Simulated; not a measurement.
# ε₂ of WS₂ by r²SCAN, PBE and LDA

Tungstenite (WS₂), hexagonal, space group P6₃/mmc (No. 194), with a = 3.180 Å and c = 12.500 Å. The same cell was run with r²SCAN, PBE and LDA on 9 × 9 × 2 k-points, from independent transitions between the bands. The plot shows ε₂ for a field along the optic axis.

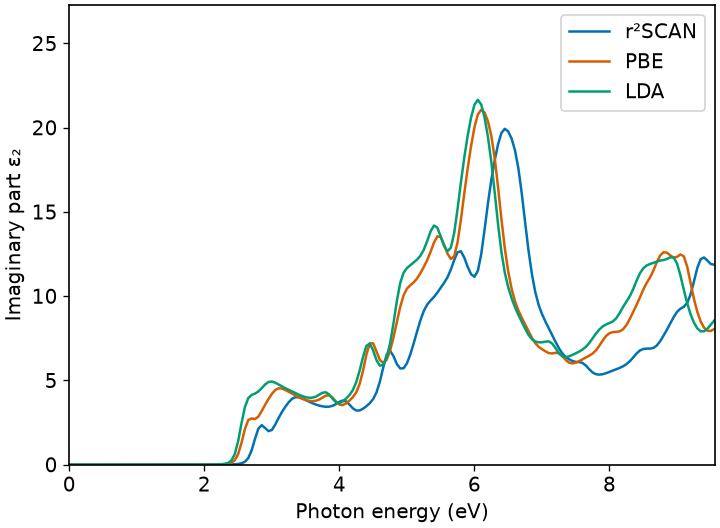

| functional | smallest vertical gap (eV) | ε∞, field along the optic axis |
| --- | --- | --- |
| r²SCAN | 1.86 | 8.20 |
| PBE | 1.74 | 8.83 |
| LDA | 1.72 | 9.16 |

r²SCAN opens the widest vertical gap, 1.86 eV, 0.14 eV more than LDA, and has the lowest ε∞. Small bumps can be left over from the k-mesh. The attraction between electron and hole is left out; it would move strength to lower energies. Local fields are left out. With r²SCAN the smallest gap of all, 1.30 eV on the mesh, is indirect; the weak absorption that sets in there needs phonons and is missing here. These functionals as a rule give too small a gap, while the missing spin–orbit coupling, sizeable for W, as a rule widens it.

Values given without a source come from calculations.

What the underlying runs cost (SCF and optical response, WS2, 6 atoms, k-mesh 8×8×2, dense mesh 9×9×2), all on 4 threads of Arm Neoverse V1, shared host:

| level | cutoff | wall time |
| --- | --- | --- |
| PBE | 420 eV | 71 s |
| LDA | 420 eV | 72 s |
| r2SCAN | 500 eV | 96 s |
